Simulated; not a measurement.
# Run report: CH$_{4}$BCl$_{3}$Si, molecular dynamics (part 1 of 2)

System: CH$_{4}$BCl$_{3}$Si, SMILES ClC[SiH2]B(Cl)Cl.
Method: RKS PBE-d3bj/6-31G*.

The geometry comes from this level: PBE0-D4/def2-TZVP. Figures and captions count atoms from 1; the log counts them from 0 in places.

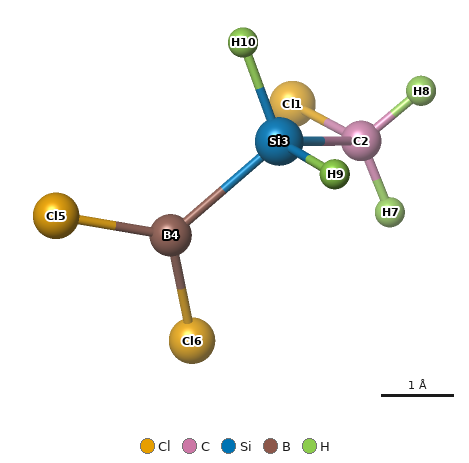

*The structure as given in the input (ball-and-stick view, seen at a tilt; atoms are numbered from 1 in the order of the input).*

Bond lengths as drawn: B–Cl 1.74 Å, B–Si 2.02 Å, C–Cl 1.79 Å, C–H 1.09 Å, C–Si 1.89 Å and H–Si 1.48 to 1.49 Å.

### Input
```yaml
crystal:
  periodic: [false, false, false]
  atoms:
    - {symbol: Cl, position_ang: [-0.582209, -2.027691, 1.130661]}
    - {symbol: C, position_ang: [0.344454, -0.516220, 1.360558]}
    - {symbol: Si, position_ang: [0.740899, 0.195920, -0.339230]}
    - {symbol: B, position_ang: [-0.982874, 0.591108, -1.313053]}
    - {symbol: Cl, position_ang: [-1.105209, 0.448814, -3.043977]}
    - {symbol: Cl, position_ang: [-2.374221, 1.143541, -0.417353]}
    - {symbol: H, position_ang: [-0.274638, 0.160196, 1.950101]}
    - {symbol: H, position_ang: [1.238379, -0.761922, 1.933399]}
    - {symbol: H, position_ang: [1.488194, 1.477145, -0.168337]}
    - {symbol: H, position_ang: [1.590425, -0.762192, -1.089870]}
basis:
  gaussian: {orbitals: "6-31G*"}
hamiltonian: {xc: {name: PBE}, dispersion: d3bj}
md: {timestep: 1 fs, n_steps: 30, ensemble: nvt_nose_hoover, temperature: 1500, initial_velocities: maxwell_boltzmann, seed: 139}
```

Launch command:
```bash
dft run in.yaml --threads 4 --pin off --events-out ev --progress --plain --max-ram 10444MiB
```

### What the program printed
```
Functional definition: PBE
  name "PBE"
  cite "Perdew, Burke & Ernzerhof, Phys. Rev. Lett. 77, 3865 (1996) doi:10.1103/PhysRevLett.77.3865"
  parent pbe
  parameter kappa = 0.804
  parameter beta = 0.06672455060314922
  exchange = pbe_x(kappa = kappa, mu = beta*pi^2/3)
  correlation = pbe_c(beta = beta)
1367 factors; their error is unknown
mean field evaluation 1: about -47198.0248 eV, gradient 4.0e1 eV
mean field evaluation 2: about -47191.4828 eV, gradient 6.2e1 eV
mean field evaluation 4: about -47202.1537 eV, gradient 1.9e0 eV
mean field evaluation 8: about -47202.1633 eV, gradient 5.4e-2 eV
mean field evaluation 16: about -47202.0743 eV, gradient 1.5e-4 eV
mean field -47202.07430418 eV, -1734.6442359636 hartree, gradient 3.2e-5 eV, S^2 0.000000; 0 other end points of the search recorded, 0 dependent functions left out
the calculation of the forces begins
reference -47202.07433788 eV, -1734.6442372020 hartree; 40, 40 occupied and 74, 74 virtual orbitals, 1367 factors
md step     0: t =     0.00 fs  T =  1500.0 K  F+E_penalty+E_count = -47202.40324840 eV  E_kin = 1.551120 eV  conserved = -47200.85212841 eV  (28 SCF iters)
these checks for a lower state are left out or cut short: starts, cluster_reference, orbital_swaps, neighbouring_geometries, increment
1367 factors; their error is unknown
mean field -47201.97516587 eV, -1734.6405926980 hartree, gradient 9.6e-6 eV, S^2 0.000000; 0 other end points of the search recorded, 0 dependent functions left out
the calculation of the forces begins
reference -47201.97519937 eV, -1734.6405939288 hartree; 40, 40 occupied and 74, 74 virtual orbitals, 1367 factors
md step     1: t =     1.00 fs  T =  1410.9 K  F+E_penalty+E_count = -47202.30531360 eV  E_kin = 1.458996 eV  conserved = -47200.84631975 eV  (29 SCF iters, 3 dispersion substeps)
[... from here on the SCF iterations and repeated set-up lines of each step are left out, up to the last step ...]
md step     2: t =     2.00 fs  T =  1221.6 K  F+E_penalty+E_count = -47202.10124524 eV  E_kin = 1.263218 eV  conserved = -47200.83804939 eV  (31 SCF iters, 3 dispersion substeps)
md step     3: t =     3.00 fs  T =  1040.7 K  F+E_penalty+E_count = -47201.91152788 eV  E_kin = 1.076183 eV  conserved = -47200.83542616 eV  (31 SCF iters, 3 dispersion substeps)
md step     4: t =     4.00 fs  T =   915.2 K  F+E_penalty+E_count = -47201.78231092 eV  E_kin = 0.946355 eV  conserved = -47200.83614990 eV  (31 SCF iters, 3 dispersion substeps)
md step     5: t =     5.00 fs  T =   837.7 K  F+E_penalty+E_count = -47201.70391115 eV  E_kin = 0.866205 eV  conserved = -47200.83807120 eV  (31 SCF iters, 3 dispersion substeps)
md step     6: t =     6.00 fs  T =   776.7 K  F+E_penalty+E_count = -47201.64401900 eV  E_kin = 0.803194 eV  conserved = -47200.84142111 eV  (31 SCF iters, 3 dispersion substeps)
md step     7: t =     7.00 fs  T =   695.6 K  F+E_penalty+E_count = -47201.55950212 eV  E_kin = 0.719304 eV  conserved = -47200.84107901 eV  (31 SCF iters, 3 dispersion substeps)
md step     8: t =     8.00 fs  T =   623.0 K  F+E_penalty+E_count = -47201.47486071 eV  E_kin = 0.644230 eV  conserved = -47200.83183929 eV  (31 SCF iters, 3 dispersion substeps)
md step     9: t =     9.00 fs  T =   666.6 K  F+E_penalty+E_count = -47201.52001972 eV  E_kin = 0.689288 eV  conserved = -47200.83233853 eV  (31 SCF iters, 3 dispersion substeps)
md step    10: t =    10.00 fs  T =   809.0 K  F+E_penalty+E_count = -47201.68086208 eV  E_kin = 0.836601 eV  conserved = -47200.84640985 eV  (31 SCF iters, 3 dispersion substeps)
md step    11: t =    11.00 fs  T =   890.5 K  F+E_penalty+E_count = -47201.76596725 eV  E_kin = 0.920831 eV  conserved = -47200.84799048 eV  (31 SCF iters, 3 dispersion substeps)
md step    12: t =    12.00 fs  T =   868.8 K  F+E_penalty+E_count = -47201.73494255 eV  E_kin = 0.898425 eV  conserved = -47200.84017727 eV  (31 SCF iters, 3 dispersion substeps)
md step    13: t =    13.00 fs  T =   825.9 K  F+E_penalty+E_count = -47201.68674353 eV  E_kin = 0.854058 eV  conserved = -47200.83719510 eV  (31 SCF iters, 3 dispersion substeps)
md step    14: t =    14.00 fs  T =   808.3 K  F+E_penalty+E_count = -47201.66918369 eV  E_kin = 0.835841 eV  conserved = -47200.83874951 eV  (31 SCF iters, 3 dispersion substeps)
md step    15: t =    15.00 fs  T =   805.2 K  F+E_penalty+E_count = -47201.66566369 eV  E_kin = 0.832668 eV  conserved = -47200.83936657 eV  (31 SCF iters, 3 dispersion substeps)
md step    16: t =    16.00 fs  T =   804.8 K  F+E_penalty+E_count = -47201.66440985 eV  E_kin = 0.832261 eV  conserved = -47200.83955946 eV  (31 SCF iters, 3 dispersion substeps)
md step    17: t =    17.00 fs  T =   799.3 K  F+E_penalty+E_count = -47201.65898703 eV  E_kin = 0.826533 eV  conserved = -47200.84098002 eV  (31 SCF iters, 3 dispersion substeps)
md step    18: t =    18.00 fs  T =   774.4 K  F+E_penalty+E_count = -47201.63176042 eV  E_kin = 0.800810 eV  conserved = -47200.84064808 eV  (29 SCF iters, 3 dispersion substeps)
md step    19: t =    19.00 fs  T =   748.9 K  F+E_penalty+E_count = -47201.59806837 eV  E_kin = 0.774414 eV  conserved = -47200.83456471 eV  (31 SCF iters, 3 dispersion substeps)
md step    20: t =    20.00 fs  T =   793.9 K  F+E_penalty+E_count = -47201.64244387 eV  E_kin = 0.820998 eV  conserved = -47200.83366607 eV  (31 SCF iters, 3 dispersion substeps)
md step    21: t =    21.00 fs  T =   906.1 K  F+E_penalty+E_count = -47201.76820092 eV  E_kin = 0.937000 eV  conserved = -47200.84495090 eV  (31 SCF iters, 3 dispersion substeps)
md step    22: t =    22.00 fs  T =   961.1 K  F+E_penalty+E_count = -47201.82693643 eV  E_kin = 0.993811 eV  conserved = -47200.84863424 eV  (30 SCF iters, 3 dispersion substeps)
md step    23: t =    23.00 fs  T =   910.4 K  F+E_penalty+E_count = -47201.76522131 eV  E_kin = 0.941443 eV  conserved = -47200.84112473 eV  (30 SCF iters, 3 dispersion substeps)
md step    24: t =    24.00 fs  T =   834.2 K  F+E_penalty+E_count = -47201.68070613 eV  E_kin = 0.862660 eV  conserved = -47200.83717974 eV  (30 SCF iters, 3 dispersion substeps)
md step    25: t =    25.00 fs  T =   789.2 K  F+E_penalty+E_count = -47201.63342959 eV  E_kin = 0.816046 eV  conserved = -47200.83825903 eV  (31 SCF iters, 3 dispersion substeps)
md step    26: t =    26.00 fs  T =   771.7 K  F+E_penalty+E_count = -47201.61294498 eV  E_kin = 0.797964 eV  conserved = -47200.83761094 eV  (31 SCF iters, 3 dispersion substeps)
md step    27: t =    27.00 fs  T =   784.8 K  F+E_penalty+E_count = -47201.62374849 eV  E_kin = 0.811497 eV  conserved = -47200.83671441 eV  (31 SCF iters, 3 dispersion substeps)
md step    28: t =    28.00 fs  T =   832.4 K  F+E_penalty+E_count = -47201.67365102 eV  E_kin = 0.860793 eV  conserved = -47200.83930849 eV  (31 SCF iters, 3 dispersion substeps)
md step    29: t =    29.00 fs  T =   880.1 K  F+E_penalty+E_count = -47201.72504982 eV  E_kin = 0.910093 eV  conserved = -47200.84359794 eV  (31 SCF iters, 3 dispersion substeps)
these checks for a lower state are left out or cut short: starts, cluster_reference, orbital_swaps, neighbouring_geometries, increment
1367 factors; their error is unknown
mean field -47201.39964712 eV, -1734.6194427737 hartree, gradient 1.1e-5 eV, S^2 0.000000; 0 other end points of the search recorded, 0 dependent functions left out
the calculation of the forces begins
reference -47201.39968149 eV, -1734.6194440369 hartree; 40, 40 occupied and 74, 74 virtual orbitals, 1367 factors
1367 factors; their error is unknown
mean field evaluation 256: about -47201.4893 eV, gradient 2.8e-1 eV
mean field -47201.39964712 eV, -1734.6194427737 hartree, gradient 1.4e-5 eV, S^2 0.000000; 1 other end points of the search recorded, 0 dependent functions left out
the calculation of the forces begins
reference -47201.39968149 eV, -1734.6194440369 hartree; 40, 40 occupied and 74, 74 virtual orbitals, 1367 factors
md step    30: t =    30.00 fs  T =   885.8 K  F+E_penalty+E_count = -47201.72621715 eV  E_kin = 0.916013 eV  conserved = -47200.84118515 eV  (30 SCF iters, 3 dispersion substeps)
```

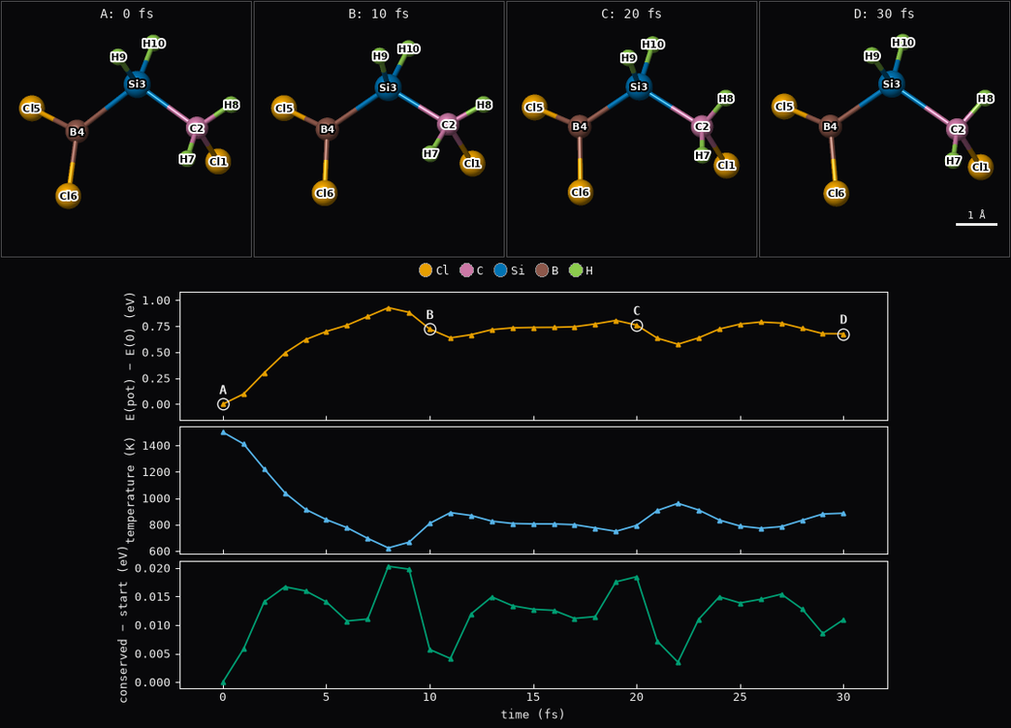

*Frames of the molecular dynamics (ball-and-stick, seen at a tilt) above the curves, on which the letters mark them.*

The trajectory kept here has 31 frames over 30 fs. The temperature starts at 1500 K, ranges from 623 to 1500 K and averages 830 K over the second half. The potential energy ends 0.677 eV above its first value. The conserved quantity stays within 0.02 eV. After an unweighted best fit of the last frame on the first, the root-mean-square displacement is 0.20 Å.

```
Total energy: -47201.72625152 eV, -1734.6314452641 hartree
Atom 0 at    -0.671451    -2.022669     1.300007 Å, force    -0.661696    -0.408349    -0.261919 eV/Å
Atom 1 at     0.318340    -0.527106     1.402143 Å, force    -2.064354     1.416102    -1.572993 eV/Å
Atom 2 at     0.707616     0.247044    -0.435550 Å, force     0.005748     0.323588     1.107139 eV/Å
Atom 3 at    -0.907665     0.721767    -1.436667 Å, force    -0.536996    -0.600141     0.059431 eV/Å
Atom 4 at    -1.114207     0.576232    -3.165715 Å, force    -0.062178     0.242298    -0.161903 eV/Å
Atom 5 at    -2.263201     0.935484    -0.351101 Å, force    -0.757309     0.420552    -0.052035 eV/Å
Atom 6 at    -0.223366     0.148663     2.166918 Å, force     1.489316    -0.749055    -1.004878 eV/Å
Atom 7 at     1.256994    -0.960717     1.547997 Å, force     2.067028    -0.085670     1.583231 eV/Å
Atom 8 at     1.476873     1.536343    -0.291397 Å, force     0.136545    -0.086605     0.216973 eV/Å
Atom 9 at     1.514324    -0.647666    -1.288688 Å, force     0.383896    -0.472719     0.086955 eV/Å
Dipole moment:     0.276858     0.262150     0.094535 e Å
```

### Trajectory as extended XYZ (Å, eV, eV/Å), 31 frames, from step=0 to step=30
```
10
Properties=species:S:1:pos:R:3:forces:R:3 step=0 time_fs=0.0 energy=-47202.40325 temperature=1500.0
Cl   -0.5822   -2.0277    1.1307   -0.3287  -0.5475  -0.0440
C     0.3445   -0.5162    1.3606    0.0915   0.1011  -0.0059
Si    0.7409    0.1959   -0.3392   -0.0806   0.1104  -0.2073
B    -0.9829    0.5911   -1.3131    0.2452  -0.0600   0.1212
Cl   -1.1052    0.4488   -3.0440   -0.0004  -0.0506  -0.4840
Cl   -2.3742    1.1435   -0.4174   -0.3715   0.1514   0.2800
H    -0.2746    0.1602    1.9501   -0.1777   0.2675   0.2145
H     1.2384   -0.7619    1.9334    0.3162  -0.0371   0.2179
H     1.4882    1.4771   -0.1683    0.1484   0.2091   0.0258
H     1.5904   -0.7622   -1.0899    0.1576  -0.1444  -0.1181
10
Properties=species:S:1:pos:R:3:forces:R:3 step=1 time_fs=1.0 energy=-47202.30531 temperature=1410.9
Cl   -0.5850   -2.0275    1.1366   -0.4172  -0.4851  -0.1143
C     0.3497   -0.5084    1.3506    1.5105  -1.2642   0.1871
Si    0.7296    0.1996   -0.3383    0.3446  -0.4408  -0.6438
B    -0.9832    0.5975   -1.3210    0.3818  -0.1130   0.2274
Cl   -1.1055    0.4532   -3.0424   -0.0078  -0.0611  -0.6902
Cl   -2.3648    1.1345   -0.4184   -0.5852   0.2382   0.3935
H    -0.2819    0.1719    1.8719   -0.5201   0.7588   1.0329
H     1.2736   -0.8299    1.9343   -0.9174   0.7741  -0.4148
H     1.4928    1.4508   -0.1467    0.2646   0.4627   0.0236
H     1.5897   -0.7874   -1.0825   -0.0537   0.1304  -0.0015
10
Properties=species:S:1:pos:R:3:forces:R:3 step=2 time_fs=2.0 energy=-47202.10124 temperature=1221.6
Cl   -0.5878   -2.0275    1.1425   -0.4801  -0.4188  -0.1705
C     0.3563   -0.5017    1.3408    2.1280  -2.1734   0.4332
Si    0.7184    0.2031   -0.3376    0.7811  -0.8711  -1.0488
B    -0.9832    0.6038   -1.3287    0.5103  -0.1580   0.3308
Cl   -1.1058    0.4577   -3.0411   -0.0144  -0.0724  -0.8958
Cl   -2.3556    1.1255   -0.4193   -0.7951   0.3200   0.5071
H    -0.2942    0.1908    1.8036   -0.5966   0.9203   1.4951
H     1.3001   -0.8904    1.9312   -1.6361   1.4517  -0.7463
H     1.5000    1.4289   -0.1248    0.3346   0.6279   0.0143
H     1.5884   -0.8113   -1.0751   -0.2316   0.3738   0.0810
10
Properties=species:S:1:pos:R:3:forces:R:3 step=3 time_fs=3.0 energy=-47201.91153 temperature=1040.7
Cl   -0.5908   -2.0276    1.1483   -0.5197  -0.3562  -0.2135
C     0.3645   -0.4966    1.3314    1.8236  -2.3498   0.8120
Si    0.7075    0.2063   -0.3372    1.2199  -1.1142  -1.3777
B    -0.9828    0.6099   -1.3362    0.6252  -0.1948   0.4297
Cl   -1.1061    0.4621   -3.0399   -0.0198  -0.0837  -1.0970
Cl   -2.3466    1.1167   -0.4201   -0.9966   0.3955   0.6179
H    -0.3122    0.2185    1.7496   -0.2244   0.5710   1.5447
H     1.3109   -0.9370    1.9210   -1.8835   1.9055  -0.8197
H     1.5104    1.4130   -0.1028    0.3298   0.6686  -0.0122
H     1.5849   -0.8316   -1.0669   -0.3547   0.5580   0.1159
10
Properties=species:S:1:pos:R:3:forces:R:3 step=4 time_fs=4.0 energy=-47201.78231 temperature=915.2
Cl   -0.5939   -2.0277    1.1541   -0.5400  -0.2995  -0.2446
C     0.3741   -0.4935    1.3226    0.8819  -1.9719   1.1566
Si    0.6970    0.2092   -0.3373    1.6478  -1.1569  -1.6017
B    -0.9818    0.6159   -1.3433    0.7219  -0.2230   0.5211
Cl   -1.1064    0.4664   -3.0391   -0.0238  -0.0945  -1.2892
Cl   -2.3378    1.1079   -0.4208   -1.1854   0.4633   0.7232
H    -0.3323    0.2517    1.7104    0.4151  -0.0855   1.3811
H     1.3037   -0.9654    1.9030   -1.7447   2.1134  -0.6868
H     1.5240    1.4034   -0.0809    0.2427   0.5845  -0.0620
H     1.5781   -0.8467   -1.0576   -0.4155   0.6701   0.1024
10
Properties=species:S:1:pos:R:3:forces:R:3 step=5 time_fs=5.0 energy=-47201.70391 temperature=837.7
Cl   -0.5972   -2.0280    1.1598   -0.5411  -0.2456  -0.2639
C     0.3845   -0.4919    1.3147   -0.3899  -1.3296   1.2430
Si    0.6870    0.2116   -0.3380    2.0418  -1.0331  -1.7124
B    -0.9801    0.6217   -1.3499    0.7955  -0.2424   0.6016
Cl   -1.1067    0.4708   -3.0386   -0.0265  -0.1041  -1.4676
Cl   -2.3294    1.0992   -0.4212   -1.3575   0.5228   0.8204
H    -0.3485    0.2841    1.6844    1.0114  -0.7215   1.1985
H     1.2798   -0.9735    1.8783   -1.2105   2.0365  -0.3319
H     1.5398    1.3995   -0.0596    0.0908   0.4106  -0.1329
H     1.5672   -0.8553   -1.0474   -0.4139   0.7065   0.0451
10
Properties=species:S:1:pos:R:3:forces:R:3 step=6 time_fs=6.0 energy=-47201.64402 temperature=776.7
Cl   -0.6007   -2.0283    1.1654   -0.5170  -0.1876  -0.2694
C     0.3946   -0.4914    1.3078   -1.9251  -0.5296   0.9231
Si    0.6778    0.2137   -0.3393    2.3751  -0.7991  -1.7193
B    -0.9777    0.6272   -1.3559    0.8414  -0.2530   0.6679
Cl   -1.1070    0.4751   -3.0386   -0.0279  -0.1118  -1.6271
Cl   -2.3213    1.0907   -0.4214   -1.5097   0.5732   0.9069
H    -0.3549    0.3096    1.6699    1.3912  -1.1587   1.0662
H     1.2443   -0.9622    1.8505   -0.1835   1.5999   0.3174
H     1.5566    1.3995   -0.0395   -0.0919   0.1990  -0.2153
H     1.5524   -0.8571   -1.0367   -0.3526   0.6677  -0.0504
10
Properties=species:S:1:pos:R:3:forces:R:3 step=7 time_fs=7.0 energy=-47201.55950 temperature=695.6
Cl   -0.6042   -2.0287    1.1710   -0.4585  -0.1157  -0.2573
C     0.4032   -0.4914    1.3017   -3.6927   0.3781   0.1884
Si    0.6694    0.2155   -0.3411    2.6262  -0.5067  -1.6430
B    -0.9746    0.6326   -1.3614    0.8558  -0.2546   0.7161
Cl   -1.1073    0.4794   -3.0389   -0.0279  -0.1173  -1.7626
Cl   -2.3137    1.0824   -0.4214   -1.6398   0.6145   0.9805
H    -0.3481    0.3240    1.6656    1.5127  -1.3565   0.9837
H     1.2070   -0.9356    1.8258    1.3299   0.8041   1.2697
H     1.5724    1.4015   -0.0215   -0.2700  -0.0025  -0.2971
H     1.5342   -0.8525   -1.0265   -0.2357   0.5565  -0.1783
10
Properties=species:S:1:pos:R:3:forces:R:3 step=8 time_fs=8.0 energy=-47201.47486 temperature=623.0
Cl   -0.6079   -2.0291    1.1765   -0.3626  -0.0228  -0.2254
C     0.4087   -0.4910    1.2957   -5.1210   1.0222  -0.5792
Si    0.6618    0.2171   -0.3435    2.7840  -0.1904  -1.5113
B    -0.9708    0.6377   -1.3662    0.8370  -0.2474   0.7415
Cl   -1.1076    0.4836   -3.0398   -0.0269  -0.1200  -1.8702
Cl   -2.3065    1.0742   -0.4211   -1.7465   0.6465   1.0397
H    -0.3268    0.3254    1.6707    1.3664  -1.3063   0.9452
H     1.1825   -0.9012    1.8131    2.7578  -0.0002   2.1575
H     1.5857    1.4033   -0.0064   -0.4172  -0.1621  -0.3675
H     1.5138   -0.8426   -1.0180   -0.0710   0.3804  -0.3303
10
Properties=species:S:1:pos:R:3:forces:R:3 step=9 time_fs=9.0 energy=-47201.52002 temperature=666.6
Cl   -0.6117   -2.0295    1.1819   -0.2404   0.0887  -0.1761
C     0.4102   -0.4898    1.2893   -5.0348   0.7523  -0.5887
Si    0.6553    0.2187   -0.3465    2.8490   0.1269  -1.3541
B    -0.9661    0.6426   -1.3704    0.7849  -0.2320   0.7388
Cl   -1.1079    0.4879   -3.0411   -0.0255  -0.1195  -1.9469
Cl   -2.2997    1.0662   -0.4205   -1.8294   0.6694   1.0835
H    -0.2924    0.3143    1.6848    0.9349  -0.9822   0.9686
H     1.1843   -0.8668    1.8212    2.9536  -0.1962   2.1860
H     1.5950    1.4037    0.0053   -0.5175  -0.2640  -0.4193
H     1.4926   -0.8291   -1.0126    0.1251   0.1566  -0.4919
```

The run behind this (10 atoms in its input) took 41 s of wall time on 4 threads of AMD EPYC 7B13. The host was shared with other jobs. The program was a development build.
